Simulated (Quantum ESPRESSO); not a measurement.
# Electron bands of SiC

SiC (space group P6₃mc, No. 186), with a = 3.074 Å and c = 5.045 Å. The bands below were calculated in Quantum ESPRESSO with the PBE functional (a plane-wave cutoff of 1007 eV). Dots are the computed points. Zero is the top of the valence band.

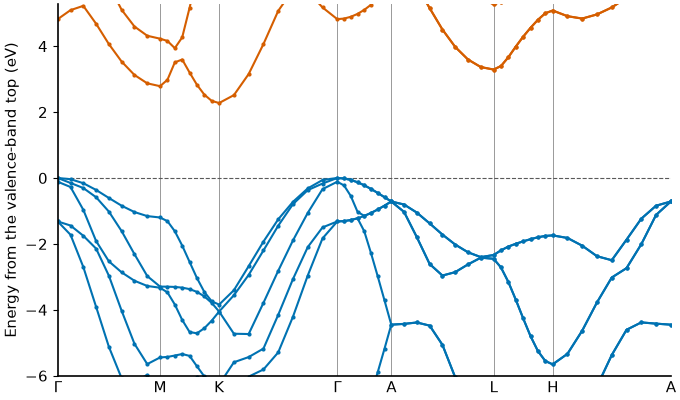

On the lines shown, the highest filled state is at Γ, the lowest empty one at K. That makes an indirect gap of 2.28 eV. Vertical transitions start at 3.99 eV, at M. Gaps from PBE tend to fall short of measured ones, often by a third or more.

| point | highest filled (eV) | lowest empty (eV) | difference (eV) |
| --- | --- | --- | --- |
| Γ | 0.00 | 4.82 | 4.82 |
| M | −1.20 | 2.79 | 3.99 |
| K | −3.84 | 2.28 | 6.12 |
| A | −0.71 | 5.91 | 6.63 |
| L | −2.34 | 3.29 | 5.63 |
| H | −1.74 | 5.08 | 6.82 |

Some of these levels lie outside the frame of the plot.

Measured cost of this study's runs, whether or not they are used above (Quantum ESPRESSO's pw.x, PBE, SiC, 4 atoms, cutoff 74 Ry), all on 4 MPI ranks of Arm Neoverse V1, shared host:

| run | k-mesh | wall time |
| --- | --- | --- |
| SCF | 6×6×4 | 5.4 s |
| bands at fixed density | – | 5 s |

Each time is that of one step. Some steps read the files of earlier runs, which need not all be listed here.

[This study's Quantum ESPRESSO runs used version 7.5.]
